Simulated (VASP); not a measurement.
# Atomic motion in the optical modes of NiSi₂

NiSi₂, cubic, space group Fm3̄m (No. 225). The arrows show how the atoms move in two of the vibrations at the zone centre; half a period later all arrows turn round. Modes computed with PBEsol in VASP (12 × 12 × 12 k-points), at the computed lattice constants.

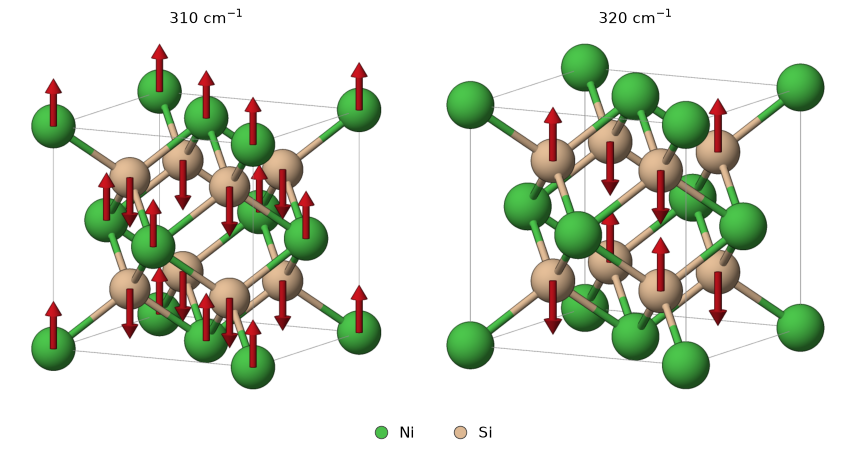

The mode at 310 cm⁻¹ is threefold, so the motion can also point elsewhere; in it Si has 51 % of the kinetic energy. The mode at 320 cm⁻¹ is threefold, so the motion can also point elsewhere; in it only Si atoms move.

The run is spin-polarised.

Cost of the run (VASP, DFPT phonons, PBEsol, spin-polarised, Si2Ni, 3 atoms, k-mesh 12×12×12, cutoff 450 eV): 93 s of wall time on 8 MPI ranks of Intel Xeon 6975P-C (Granite Rapids), shared host.
